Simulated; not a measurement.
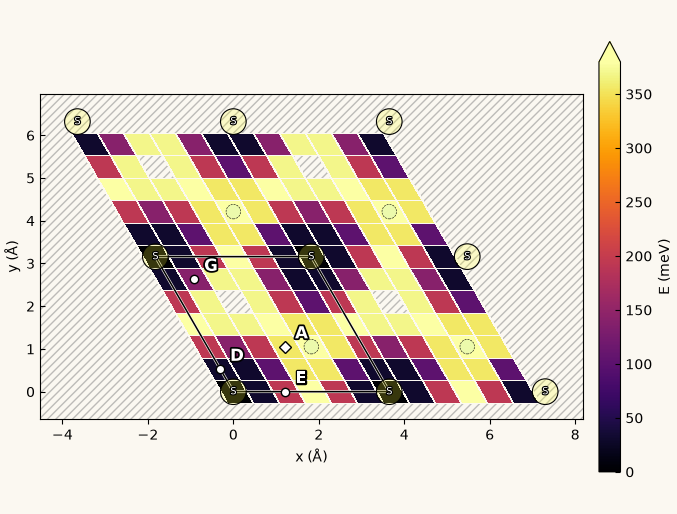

Cl on a two-dimensional sheet of ZrS₂ (1T type) (3 atoms of substrate and one adsorbate in a 1 × 1 cell). 
- Cl is moved over the surface cell; relaxed at each place: the height of the adsorbate's atoms; substrate rigid; the origin of the map has the adsorbate above S3.
- Places are given modulo a cell vector. The map is drawn in real space over the plane of the surface.
- The grid has 6 × 6 points; 9 points were computed and 26 follow by symmetry. At 1 point there is no value.
- Energies are in meV, from the lowest grid point.
- The relaxed height changes by up to 0.8 Å between neighbouring points. With one adsorbate in each 1 × 1 cell, its nearest image is 3.6 Å away, so neighbouring adsorbates interact.
- Level of theory: DFT PBE+D3(BJ), scalar-relativistic, plane waves, PAW. Settings: cutoff 420 eV, k-mesh 9×9×1, gaussian smearing 0.05 eV, spin-polarised.

In the figure: one coloured cell a grid point, labelled circles for the atoms of the top layer and small ones for the second layer, the outline of one cell of the 2 × 2 shown, one colour for all values above the top of the scale, hatched blanks where no value was computed, lettered points.

Is E the lowest point of the computed grid?

Answer. No. E lies 192 meV above the lowest grid point, which is at the top site over a surface S atom, (0/6, 0/6) of the cell vectors.

Rank the lettered points by energy, lowest first.

Answer. D (31 meV), G (140 meV), E (192 meV), A (355 meV).

PAW datasets: the set soft_1.

Run time: the run behind this (4 atoms in its input) took 29 min on one thread of Arm Neoverse V1. The command was `dft run input.yaml --threads 1 --pin off --max-ram 3072MiB --backend cpu --events-out ev --progress --plain --runs-dir out`. The host was shared with other jobs. The program was a development build.
